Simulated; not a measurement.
# AlGeF (triplet): correlated methods under varied settings at distance Al2–Ge3 = 2.413 Å

What do other methods and options give for AlGeF (triplet) at this geometry, and how long do they take?

Computed with an electronic-structure code, Gaussian basis. Level: the settings change from run to run.

36 further runs of the same task are left out: 11 for a known fault of the program, 18 that didn't finish, 7 set aside as unsound or not needed.

## Step 1: The geometry

The geometry derives from a PBE0/def2-TZVP stationary point (not a proven minimum). One bond is set to the value named and the two fragments are kept rigid. No spin-orbit coupling is included. The filled d shell of Ge may be among the frozen orbitals whatever the setting's name suggests; the logs give the count.

3 atoms, charge 0, spin multiplicity 3.

Atoms are counted from 1 here; the program's logs count them from 0.

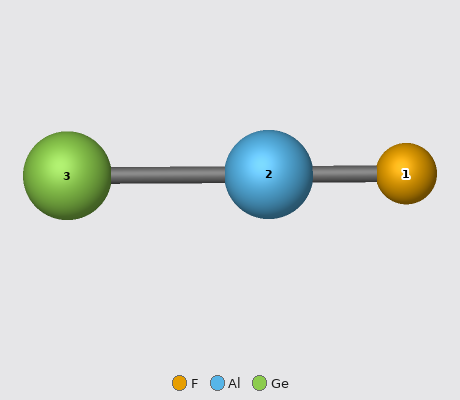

The structure; fluorine amber, aluminium blue, germanium green; atoms are numbered from 1 in the order of the file.

## Step 2: NEVPT2(2,5)/STO-3G

in.yaml

```yaml
crystal:
  periodic: [false, false, false]
  atoms:
    - {symbol: F, position_ang: [0.000000, 0.000000, -1.903100]}
    - {symbol: Al, position_ang: [0.000000, 0.000000, -0.254900]}
    - {symbol: Ge, position_ang: [0.000000, 0.000000, 2.158000]}
basis:
  gaussian: {orbitals: STO-3G}
magnetization: {spin_polarized: false, initial_magnetization: 2}
correlation: {method: sc_nevpt2, electrons: all, active_space: {window: {electrons: 2, orbitals: 5}}}
```

Run with:

```console
> dft run in.yaml --threads 1 --pin off --events-out ev --progress --plain --max-ram 2393MiB
```

Standard output:

```text
Functional definition: HF
  name "HF"
  cite "Fock, Z. Phys. 61, 126 (1930) doi:10.1007/BF01340294"
  parent pbe
  exchange = exact_x
  correlation = 0
336 factors; integrals over basis functions are off by at most 7.9e-5 eV
mean field evaluation 1: about -64998.6134 eV, gradient 2.1e1 eV
mean field evaluation 2: about -64998.6310 eV, gradient 2.1e1 eV
mean field evaluation 4: about -65000.6592 eV, gradient 1.3e0 eV
mean field evaluation 8: about -65000.6697 eV, gradient 1.8e-2 eV
mean field -65000.66967864 eV, -2388.7305516536 hartree, gradient 1.3e-6 eV, S^2 2.000000; 0 other end points of the search recorded, 0 dependent functions left out
reference -65000.66967864 eV, -2388.7305516536 hartree; 28, 26 occupied and 4, 6 virtual orbitals, 336 factors
state -65000.68881253 eV, -2388.7312548113 hartree
state -65000.68881253 eV, -2388.7312548113 hartree; corrected -65002.31035640 eV, -2388.7908454492 hartree
WARN: 1 active orbitals are nearly empty or full. The corrections depend on them more than the energy does, and are more stable in an active space without them
Total energy: -65002.31035640 eV, -2388.7908454492 hartree
```

Wall time 1.2 s (1 thread of Intel Xeon Platinum 8488C, shared host).

From the report: 8 determinants; active occupations 1.00, 1.00, 0.00, 0.00, 0.00. The report marks this result as in doubt.

## Step 3: CASSCF(2,3)/cc-pVDZ

Changes to in.yaml since step 2:

```diff
@@ -7,4 +7,5 @@
 basis:
-  gaussian: {orbitals: STO-3G}
+  gaussian: {orbitals: cc-pVDZ}
 magnetization: {spin_polarized: false, initial_magnetization: 2}
-correlation: {method: sc_nevpt2, electrons: all, active_space: {window: {electrons: 2, orbitals: 5}}}
+correlation: {active_space: {window: {electrons: 2, orbitals: 3}}}
+output: {forces: true}
```

Same command.

Standard output:

```text
Functional definition: HF
  name "HF"
  cite "Fock, Z. Phys. 61, 126 (1930) doi:10.1007/BF01340294"
  parent pbe
  exchange = exact_x
  correlation = 0
638 factors; integrals over basis functions are off by at most 7.2e-4 eV
mean field evaluation 1: about -65760.7730 eV, gradient 2.9e1 eV
mean field evaluation 2: about -65760.7774 eV, gradient 2.9e1 eV
mean field evaluation 4: about -65762.6300 eV, gradient 1.4e0 eV
mean field evaluation 8: about -65762.6502 eV, gradient 1.7e-3 eV
mean field -65762.65018882 eV, -2416.7328189138 hartree, gradient 3.3e-6 eV, S^2 2.000000; 0 other end points of the search recorded, 0 dependent functions left out
reference -65762.65018882 eV, -2416.7328189138 hartree; 28, 26 occupied and 31, 33 virtual orbitals, 638 factors
state -65762.65018882 eV, -2416.7328189138 hartree
the calculation of the forces begins
Total energy: -65762.65018882 eV, -2416.7328189138 hartree
Atom 0 at     0.000000     0.000000    -1.903100 Å, force     0.000000     0.000000    -0.839001 eV/Å
Atom 1 at     0.000000     0.000000    -0.254900 Å, force    -0.000000     0.000000     0.515595 eV/Å
Atom 2 at     0.000000     0.000000     2.158000 Å, force     0.000000    -0.000000     0.323406 eV/Å
Dipole moment:    -0.000000     0.000000    -0.106216 e Å
```

It took 3.4 s on 1 thread of Intel Xeon Platinum 8488C, shared host.

From the report: 9 determinants; active occupations 1.00, 1.00, 0.00. With so small a space the active step adds no correlation: the energy is the mean field's.

## Step 4: BCCD on UHF/cc-pVDZ

in.yaml

```yaml
crystal:
  periodic: [false, false, false]
  atoms:
    - {symbol: F, position_ang: [0.000000, 0.000000, -1.903100]}
    - {symbol: Al, position_ang: [0.000000, 0.000000, -0.254900]}
    - {symbol: Ge, position_ang: [0.000000, 0.000000, 2.158000]}
basis:
  gaussian: {orbitals: cc-pVDZ}
magnetization: {spin_polarized: true, initial_magnetization: 2}
correlation: {method: bccd, electrons: outside_noble_gas}
```

Launched as before.

Standard output:

```text
Functional definition: HF
  name "HF"
  cite "Fock, Z. Phys. 61, 126 (1930) doi:10.1007/BF01340294"
  parent pbe
  exchange = exact_x
  correlation = 0
638 factors; integrals over basis functions are off by at most 7.2e-4 eV
mean field evaluation 1: about -65760.8580 eV, gradient 2.0e1 eV
mean field evaluation 2: about -65760.8626 eV, gradient 2.0e1 eV
mean field evaluation 4: about -65762.6956 eV, gradient 1.7e0 eV
mean field evaluation 8: about -65762.7442 eV, gradient 1.2e-1 eV
mean field evaluation 16: about -65762.7301 eV, gradient 6.6e-1 eV
mean field evaluation 32: about -65760.2968 eV, gradient 3.8e-4 eV
mean field evaluation 64: about -65760.0837 eV, gradient 1.5e-4 eV
mean field -65762.74485141 eV, -2416.7362976999 hartree, gradient 2.4e-6 eV, S^2 2.016363; 1 other end points of the search recorded, 0 dependent functions left out
determinant -65762.74485141 eV, -2416.7362976999 hartree, with singles and doubles -65771.28048824 eV, -2417.0499765676 hartree
determinant -65760.29676999 eV, -2416.6463323669 hartree, with singles and doubles -65768.89697103 eV, -2416.9623839259 hartree
20 core orbitals not correlated: weight in the atoms' cores, before any rotation towards them, 1.000 or more for the frozen orbitals, at most 0.000 for the correlated occupied ones
reference -65762.74485141 eV, -2416.7362976999 hartree; 8, 6 occupied and 31, 33 virtual orbitals, 638 factors
second order -7.94443850 eV of doubles, -0.00000000 eV of singles
cycle   1  -8.50956778 eV  change    2.6e-2 eV  update   1.3e-2
cycle   2  -8.50929888 eV  change    2.7e-4 eV  update   3.8e-3
cycle   3  -8.50994616 eV  change   -6.5e-4 eV  update   2.0e-3
cycle   4  -8.50837602 eV  change    1.6e-3 eV  update   1.1e-3
cycle   5  -8.50900956 eV  change   -6.3e-4 eV  update   6.0e-4
cycle   6  -8.50920154 eV  change   -1.9e-4 eV  update   2.6e-4
cycle   7  -8.50916252 eV  change    3.9e-5 eV  update   1.1e-4
cycle   8  -8.50915041 eV  change    1.2e-5 eV  update   4.6e-5
cycle   9  -8.50915154 eV  change   -1.1e-6 eV  update   2.1e-5
cycle  10  -8.50914933 eV  change    2.2e-6 eV  update   8.0e-6
Total energy: -65771.25400074 eV, -2417.0490031702 hartree
```

Wall time 7 s (1 thread of Intel Xeon Platinum 8488C, shared host).

From the report: ⟨S²⟩ of the determinant 2.016 (pure triplet: 2.00); correlation -8.5091 eV; largest double amplitude 0.08.

## Step 5: CCSDT on ROHF/6-31G

in.yaml

```yaml
crystal:
  periodic: [false, false, false]
  atoms:
    - {symbol: F, position_ang: [0.000000, 0.000000, -1.903100]}
    - {symbol: Al, position_ang: [0.000000, 0.000000, -0.254900]}
    - {symbol: Ge, position_ang: [0.000000, 0.000000, 2.158000]}
basis:
  gaussian: {orbitals: 6-31G}
magnetization: {spin_polarized: false, initial_magnetization: 2}
correlation: {method: ccsdt, electrons: outside_noble_gas, diis_vectors: 12}
```

Same command.

Standard output:

```text
Functional definition: HF
  name "HF"
  cite "Fock, Z. Phys. 61, 126 (1930) doi:10.1007/BF01340294"
  parent pbe
  exchange = exact_x
  correlation = 0
822 factors; integrals over basis functions are off by at most 1.0e-7 eV
mean field evaluation 1: about -65750.8296 eV, gradient 2.9e1 eV
mean field evaluation 2: about -65750.9028 eV, gradient 2.9e1 eV
mean field evaluation 4: about -65752.7032 eV, gradient 1.3e0 eV
mean field evaluation 8: about -65752.7272 eV, gradient 1.1e-1 eV
mean field evaluation 16: about -65750.8296 eV, gradient 2.9e1 eV
mean field evaluation 32: about -65750.3104 eV, gradient 1.2e-1 eV
mean field evaluation 64: about -65749.9229 eV, gradient 2.5e-4 eV
mean field -65752.72730941 eV, -2416.3681598215 hartree, gradient 1.9e-6 eV, S^2 2.000000; 2 other end points of the search recorded, 0 dependent functions left out
mean field evaluation 96: about -65752.7719 eV, gradient 2.7e-1 eV
determinant -65752.72730941 eV, -2416.3681598215 hartree, with singles and doubles -65758.08795976 eV, -2416.5651600883 hartree
determinant -65750.31052358 eV, -2416.2793445803 hartree, with singles and doubles -65755.83088307 eV, -2416.4822140497 hartree
determinant -65749.92289489 eV, -2416.2650994888 hartree, with singles and doubles -65755.56744782 eV, -2416.4725329830 hartree
20 core orbitals not correlated: weight in the atoms' cores, before any rotation towards them, 0.999 or more for the frozen orbitals, at most 0.000 for the correlated occupied ones
reference -65752.72730941 eV, -2416.3681598215 hartree; 8, 6 occupied and 23, 25 virtual orbitals, 822 factors
second order -4.98772925 eV of doubles, -0.03091675 eV of singles
cycle   1  -5.08783103 eV  change   -6.9e-2 eV  update   1.0e-1
cycle   2  -5.34011071 eV  change   -2.5e-1 eV  update   6.0e-2
cycle   3  -5.50932400 eV  change   -1.7e-1 eV  update   3.1e-2
cycle   4  -5.52755859 eV  change   -1.8e-2 eV  update   1.2e-2
cycle   5  -5.52340136 eV  change    4.2e-3 eV  update   5.7e-3
cycle   6  -5.52317874 eV  change    2.2e-4 eV  update   2.9e-3
cycle   7  -5.52446320 eV  change   -1.3e-3 eV  update   1.5e-3
cycle   8  -5.52418483 eV  change    2.8e-4 eV  update   7.2e-4
cycle   9  -5.52377347 eV  change    4.1e-4 eV  update   3.3e-4
cycle  10  -5.52388100 eV  change   -1.1e-4 eV  update   1.9e-4
cycle  11  -5.52406444 eV  change   -1.8e-4 eV  update   1.1e-4
cycle  12  -5.52404088 eV  change    2.4e-5 eV  update   6.6e-5
cycle  13  -5.52397643 eV  change    6.4e-5 eV  update   3.8e-5
cycle  14  -5.52399547 eV  change   -1.9e-5 eV  update   2.2e-5
cycle  15  -5.52399633 eV  change   -8.6e-7 eV  update   1.2e-5
cycle  16  -5.52400104 eV  change   -4.7e-6 eV  update   6.6e-6
cycle  17  -5.52400221 eV  change   -1.2e-6 eV  update   3.0e-6
cycle  18  -5.52400273 eV  change   -5.1e-7 eV  update   1.6e-6
Total energy: -65758.25131214 eV, -2416.5711631774 hartree
```

It took 13 s on 1 thread of Intel Xeon Platinum 8488C, shared host.

From the report: correlation -5.5240 eV; T1 0.023; largest double amplitude 0.08.

## Step 6: CCSD on ROHF/STO-3G

Changes to in.yaml since step 5:

```diff
@@ -7,4 +7,5 @@
 basis:
-  gaussian: {orbitals: 6-31G}
+  gaussian: {orbitals: STO-3G}
 magnetization: {spin_polarized: false, initial_magnetization: 2}
-correlation: {method: ccsdt, electrons: outside_noble_gas, diis_vectors: 12}
+correlation: {method: ccsd, electrons: all}
+output: {forces: true}
```

Launched as before.

Standard output:

```text
Functional definition: HF
  name "HF"
  cite "Fock, Z. Phys. 61, 126 (1930) doi:10.1007/BF01340294"
  parent pbe
  exchange = exact_x
  correlation = 0
336 factors; integrals over basis functions are off by at most 7.9e-5 eV
mean field evaluation 1: about -64998.6134 eV, gradient 2.1e1 eV
mean field evaluation 2: about -64998.6310 eV, gradient 2.1e1 eV
mean field evaluation 4: about -65000.6592 eV, gradient 1.3e0 eV
mean field evaluation 8: about -65000.6697 eV, gradient 1.8e-2 eV
mean field evaluation 16: about -65000.6494 eV, gradient 3.3e-1 eV
mean field evaluation 32: about -64997.3129 eV, gradient 5.3e-2 eV
mean field evaluation 64: about -64996.4310 eV, gradient 1.2e-2 eV
mean field -65000.66967864 eV, -2388.7305516536 hartree, gradient 1.3e-6 eV, S^2 2.000000; 1 other end points of the search recorded, 0 dependent functions left out
mean field evaluation 96: about -65000.6771 eV, gradient 1.1e0 eV
determinant -65000.66967864 eV, -2388.7305516536 hartree, with singles and doubles -65002.85320709 eV, -2388.8107948442 hartree
determinant -64997.31276090 eV, -2388.6071872021 hartree, with singles and doubles -64999.65860037 eV, -2388.6933952124 hartree
reference -65000.66967864 eV, -2388.7305516536 hartree; 28, 26 occupied and 4, 6 virtual orbitals, 336 factors
second order -1.76269893 eV of doubles, -0.02051448 eV of singles
cycle   1  -2.18407106 eV  change   -5.4e-4 eV  update   2.0e-3
cycle   2  -2.18422809 eV  change   -1.6e-4 eV  update   1.6e-3
cycle   3  -2.18456987 eV  change   -3.4e-4 eV  update   8.6e-4
cycle   4  -2.18453355 eV  change    3.6e-5 eV  update   2.5e-4
cycle   5  -2.18472148 eV  change   -1.9e-4 eV  update   1.3e-4
cycle   6  -2.18482930 eV  change   -1.1e-4 eV  update   5.1e-5
cycle   7  -2.18486562 eV  change   -3.6e-5 eV  update   2.1e-5
cycle   8  -2.18487336 eV  change   -7.7e-6 eV  update   9.6e-6
cycle   9  -2.18487022 eV  change    3.1e-6 eV  update   6.6e-6
cycle  10  -2.18486551 eV  change    4.7e-6 eV  update   3.7e-6
cycle  11  -2.18486578 eV  change   -2.7e-7 eV  update   1.4e-6
the calculation of the forces begins
Total energy: -65002.85454442 eV, -2388.8108439900 hartree
Atom 0 at     0.000000     0.000000    -1.903100 Å, force    -0.000000    -0.000000     0.868487 eV/Å
Atom 1 at     0.000000     0.000000    -0.254900 Å, force     0.000000     0.000000     0.206194 eV/Å
Atom 2 at     0.000000     0.000000     2.158000 Å, force    -0.000000    -0.000000    -1.074681 eV/Å
Dipole moment:     0.000000     0.000000    -0.642417 e Å
```

Wall time 11 s (1 thread of Intel Xeon Platinum 8488C, shared host).

From the report: correlation -2.1849 eV; T1 0.014; largest double amplitude 0.10.

(Part 1 of 2 ends here.)
